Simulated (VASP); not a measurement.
# WS₂: electron bands, by element

A single layer of WS₂ with a hexagonal cell, 3.1 Å from its lowest to its highest nuclei; a = 3.180 Å in the plane. Computed with PBE in VASP (a plane-wave cutoff of 300 eV and 9 × 9 × 1 k-points). The size of the dots shows how much of each state lies on each element, as shares of the weight projected on atoms.

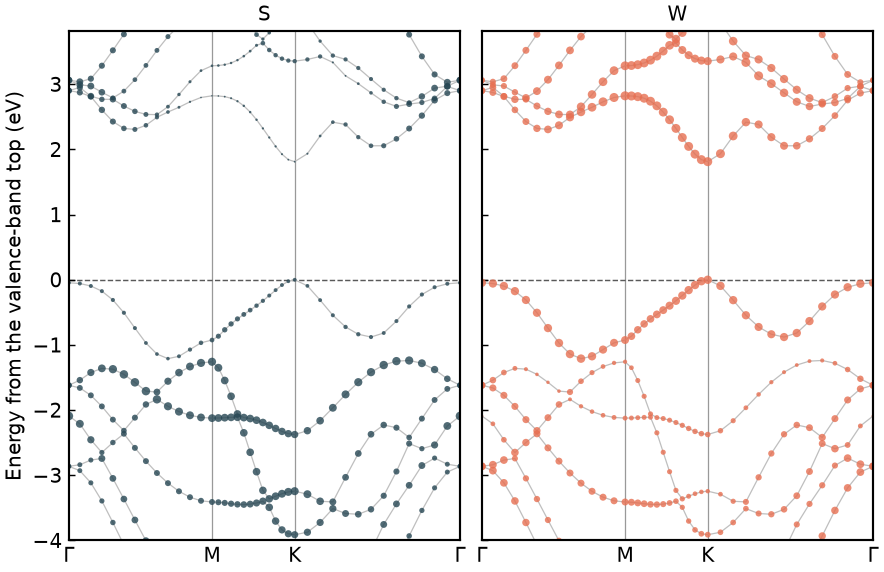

At the valence-band top, at K, 83 % of the weight lies on W and 17 % on S. At the conduction-band bottom, at K, 96 % of the weight lies on W and 4 % on S. Both band edges lie at K on this path. The gap is 1.81 eV and direct on this path, to within 0.01 eV. PBE as a rule gives too small a gap, so the measured one is probably larger. Spin–orbit coupling is left out.

Run time: 11 s on 2 MPI ranks of Intel Xeon 6975P-C (Granite Rapids), shared host (VASP, SCF, bands and DOS, PBE+D3(BJ), WS2, 3 atoms, k-mesh 9×9×1, cutoff 300 eV).
